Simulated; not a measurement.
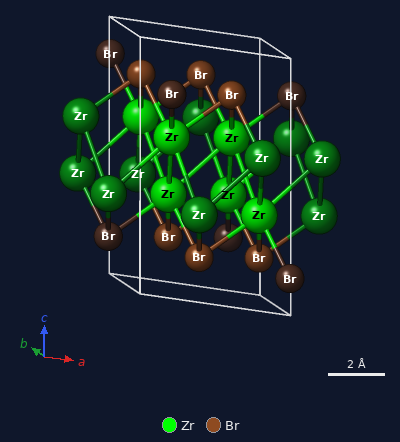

**Figure 1.** The structure as given in the input (ball-and-stick view of the cell 2 times as large as that of the calculation, set on its symmetry axes, seen slightly off an axis; neighbours outside the cell are drawn fainter). An atom can appear more than once, as a periodic image.

**Run report: ZrBr, single-point calculation**

System: ZrBr (C2/m, 4 atoms in the cell).
Method: DFT PBEsol, scalar-relativistic, plane waves, PAW, no spin polarisation.

The structure derives from an entry of the Crystallography Open Database. It belongs to a series of runs on one base structure; here: strain +0.0300 x Voigt [1, -1, 0, 0, 0, 0], atoms carried along. Figures and captions count atoms from 1; the log counts them from 0 in places.

Log:
```
basis.fft_grid_basis auto: the FFT boxes are laid along the combinations [[1, 0, -1], [0, 1, -1], [0, 0, 1]] of the cell's own vectors, 3.452, 3.452 and 9.560 Å long. The dense box has 24×24×64 points. Along the cell's own vectors, as sized, it would have 72×72×64, 9.00 times as many. basis.fft_grid_basis: typed keeps the cell's own vectors: state it where this run's energies or levels are differenced outside the engine with another run's, or held beside a run that keeps those vectors.
Engine: dft, aarch64-unknown-linux-gnu
Pseudopotentials: kind: paw
Pseudopotential: Zr, paw, valence charge 12, recommended cutoff 420 eV (normal), Zr.paw
Pseudopotential: Br, paw, valence charge 7, recommended cutoff 420 eV (normal), Br.paw
Functional definition: PBEsol
  exchange = pbesol_x
  correlation = pbesol_c
Crystal: 4 atoms, lattice volume = 99.353 Å³
Basis set: ecut = 420 eV, 1927 PW (Γ), FFT grids on a1−a3, a2−a3, a3, exchange–correlation on 48×48×128 points (8 copies of the dense FFT grid, shifted against one another)
Bands: 23, of which v1, the nominal top of the filled ones, is band 19 counted from 1 (18 counted from 0)
Symmetry: 4 space group operations
Space group: C2/m (ITA 12), of the structure as read, at distance tolerance 4.6e-5 Å
k-points: 1550 of 5832
Non-local potential: Zr, projectors of the file, l = 0: 3, l = 1: 2, l = 2: 2, l = 3: 2
Non-local potential: Br, projectors of the file, l = 0: 2, l = 1: 2, l = 2: 2
PAW form: soft (Blöchl's): semilocal exchange-correlation on the pseudo side does not see the compensation charge
PAW frozen core: Zr, regenerated for the run's functional, and the local potential with it (the file was generated under x = pbe(κ = 0.804, μ = 0.2195149727645171), c = pbe(β = 0.06672455060314922))
PAW frozen core: Br, regenerated for the run's functional, and the local potential with it (the file was generated under x = pbe(κ = 0.804, μ = 0.2195149727645171), c = pbe(β = 0.06672455060314922))
PAW one-centre angular grid: Zr, 590 points (default); XC on 64 Gauss nodes
PAW one-centre angular grid: Br, 110 points (default); XC on 64 Gauss nodes
Initial density: superposition of atomic densities (neutral atoms: chi_scale 0, normalization atom), corrected by the library's trained network
Initial wavefunctions: pseudopotential atomic-orbital guess
Functional: x = pbesol(κ = 0.804, μ = 0.12345679012345678), c = pbesol(β = 0.046)
SCF iter   1: F=—  HF=-13734.341287 eV  |F-HF|=—  |Δ(HF+E_count)|=         —  Δρ=3.95e-3  dr2=9.87e-3  ethr=1.77e-3  ⟨swp⟩=5.9  Hψ=171691  notcnv=0
preconditioner: auto → LDOS  [metal: Δε(μ)=0.001 eV  Ē_g=7.617 eV  σ=0.150 eV  W_gap=0.00  n_scr=24 (ndim 8)  ℏωp=17.5 eV  f_vac=0.022  D(μ)=0.84/eV (n_scr^D=2)  β→1.0]
SCF iter   2: F=—  HF=-13734.345353 eV  |F-HF|=—  |Δ(HF+E_count)|=   4.07e-3  Δρ=1.66e-3  dr2=9.77e-3  ethr=2.60e-5  ⟨swp⟩=2.3  Hψ=78432  notcnv=0
SCF iter   3: F=—  HF=-13734.344142 eV  |F-HF|=—  |Δ(HF+E_count)|=   1.21e-3  Δρ=8.74e-4  dr2=4.60e-3  ethr=2.57e-5  ⟨swp⟩=2.0  Hψ=50630  notcnv=0
SCF iter   4: F=—  HF=-13734.343450 eV  |F-HF|=—  |Δ(HF+E_count)|=   6.92e-4  Δρ=3.00e-4  dr2=3.63e-4  ethr=1.21e-5  ⟨swp⟩=2.0  Hψ=43717  notcnv=0
SCF iter   5: F=—  HF=-13734.343393 eV  |F-HF|=—  |Δ(HF+E_count)|=   5.67e-5  Δρ=6.51e-5  dr2=1.69e-5  ethr=9.56e-7  ⟨swp⟩=2.0  Hψ=44150  notcnv=0
SCF iter   6: F=—  HF=-13734.343386 eV  |F-HF|=—  |Δ(HF+E_count)|=   6.91e-6  Δρ=1.00e-5  dr2=1.02e-7  ethr=2.63e-10  ⟨swp⟩=6.8  Hψ=204474  notcnv=0
SCF iter   7: F=-13734.343386 eV  HF=-13734.343386 eV  |F-HF|=1.42e-10  |Δ(HF+E_count)|=   2.37e-8  Δρ=2.31e-6  dr2=4.08e-9  ethr=2.63e-10  ⟨swp⟩=5.0  Hψ=122816  notcnv=0
SCF 1 converged in 7 iterations: F = -13734.343386 eV  dr2 = 4.08e-9
  greatest PAW one-centre occupation: 0.996 electrons in one spin orbital (limit 2), on the Zr atom at site 1 (counted from 0), in its partial waves of l = 0
SCF converged after 7 iterations
Free energy (F): -13734.343386 eV
Harris-Foulkes:  -13734.343386 eV  (|F-HF|=1.42e-10)
Internal energy: -13734.333633 eV  (E = F + TS)
E sigma→0 (E₀):  -13734.338510 eV
Entropy (-TS):   -0.009753 eV (-2.438 meV/atom)
Fermi energy:    10.224320 eV
--- Per-component energies (eV) ---
  E_band       = -277.034545
  E_kinetic    = 932.252553
  E_local      = -2471.571425  (includes V_loc(G=0)·N_el)
  E_nonlocal   = 304.222932
  E_hartree    = 866.609933
  E_xc         = -844.297784
  E_vxc        = -588.823978  (∫ρ·V_xc dr)
  E_paw        = -10205.860476  (= ΣΔE_a)
  E_vpaw       = -186.334222  (= ΣTr[D̂ρ^β])
  E_aug_tail   = 0.000045  (compensation charges beyond the density's cutoff)
  E_ewald      = -2316.205393
  E_core_change = 0.515982  (= ΣΔE_core)
  E_smearing   = -0.009753  (= −TS)
  E_closure    = 0.000000  (closes the sum)
  Σ components = -13734.343386   (vs F -13734.343386, Δ=0.00e0)
--- Forces (eV/Å), atoms counted from 1 ---
  atom   1  Zr    -0.00000000    -0.03019321    -0.53359006
  atom   2  Zr     0.00000000     0.03019321     0.53359006
  atom   3  Br    -0.00000000    -0.17651979    -0.05731017
  atom   4  Br     0.00000000     0.17651979     0.05731017
  max |Σ_I F_I| component: 1.18e-16 eV/Å
--- Stress (GPa, compression-positive) ---
       -3.107600       0.000000      -0.000000
        0.000000       1.320381       1.549174
       -0.000000       1.549174      -0.758504
  P = ⅓ Tr σ = -0.8486 GPa (-8.486 kbar)
--- Band table (eV; the first three rows and the last of 1550) ---
  k-point 0: bands = ["-39.1571", "-39.0697", "-17.5285", "-17.0626", "-17.0439", "-17.0002", "-16.9393", "-16.8884", "-7.2095", "-6.9948", "3.3328", "4.6343", "6.3847", "6.5456", "6.6899", "6.8600", "7.6473", "8.8745", "10.2304", "10.8509", "10.8855", "10.9521", "11.4018"]
  k-point 1: bands = ["-39.1553", "-39.0692", "-17.5235", "-17.0816", "-17.0485", "-16.9943", "-16.9411", "-16.8993", "-7.1880", "-6.9774", "3.3784", "4.6617", "6.3522", "6.5215", "6.5501", "6.6293", "7.7621", "8.8624", "10.2387", "10.7618", "10.9028", "10.9904", "11.4316"]
  k-point 2: bands = ["-39.1502", "-39.0677", "-17.5090", "-17.1250", "-17.0613", "-16.9910", "-16.9464", "-16.9272", "-7.1255", "-6.9267", "3.5095", "4.7364", "6.1136", "6.2011", "6.2630", "6.4468", "7.9416", "8.8309", "10.2853", "10.4718", "10.9885", "11.1051", "11.5029"]
  k-point 1549: bands = ["-39.1571", "-39.0697", "-17.5284", "-17.0628", "-17.0439", "-17.0003", "-16.9393", "-16.8884", "-7.1813", "-7.0249", "3.6338", "4.1608", "6.4501", "6.4767", "6.7556", "6.7900", "8.3347", "8.4118", "10.2066", "10.8674", "10.8685", "10.9952", "11.4333"]
```

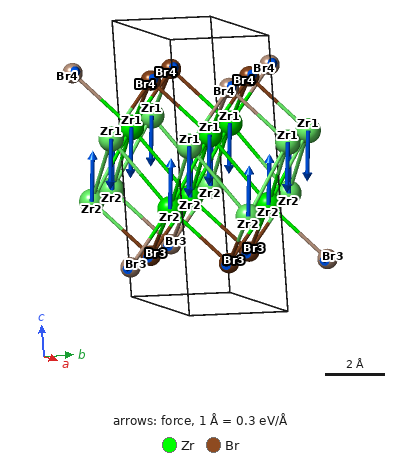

**Figure 2.** Forces on the atoms as blue arrows (ball-and-stick view of the cell 2 times as large as that of the calculation, set on its symmetry axes, seen slightly off an axis; neighbours outside the cell are drawn fainter; atoms are numbered from 1 in the order of the input). The largest act on Zr1, Zr2 (0.53 eV/Å); Br3, Br4 (0.19 eV/Å). The geometry is not a stationary point of this energy.

This output came from the following input.

Input:
```yaml
crystal:
  lattice:
    - [1.804097929, 0.9809209051, 9.357]
    - [-1.804097929, 0.9809209051, 9.357]
    - [0.0, -1.9618418101, 9.357]
  atoms:
    - { symbol: Zr, position: [0.2092, 0.2092, 0.2092] }
    - { symbol: Zr, position: [0.7908, 0.7908, 0.7908] }
    - { symbol: Br, position: [0.3917, 0.3917, 0.3917] }
    - { symbol: Br, position: [0.6083, 0.6083, 0.6083] }
basis:
  ecutwfc: 420
kpoints:
  mp_grid: { grid: [18, 18, 18] }
hamiltonian:
  xc: pbesol
scf:
  occupations: { method: gaussian, width: 0.15 }
output:
  forces: true
  stress: true
  eigenvalues: true
```

Run as:
```bash
dft run input.yaml --threads 1 --pin off --max-ram 2560MiB --backend cpu --events-out ev --progress --plain --runs-dir out
```

Summary:

- outcome: converged
- space group (tolerance 0.01 Å): C2/m (12)
- electrons treated: 38
- free energy: −13734.3434 eV
- Fermi energy: 10.224 eV
- gap on the k-point mesh: none (metallic)
- pressure: −0.85 GPa
- largest force (length of the vector): 0.534 eV/Å
- hardware: 1 thread of Arm Neoverse V1, 24 GiB of memory available, shared host
- wall time: 3.3 min
- peak memory: 2.3 GiB
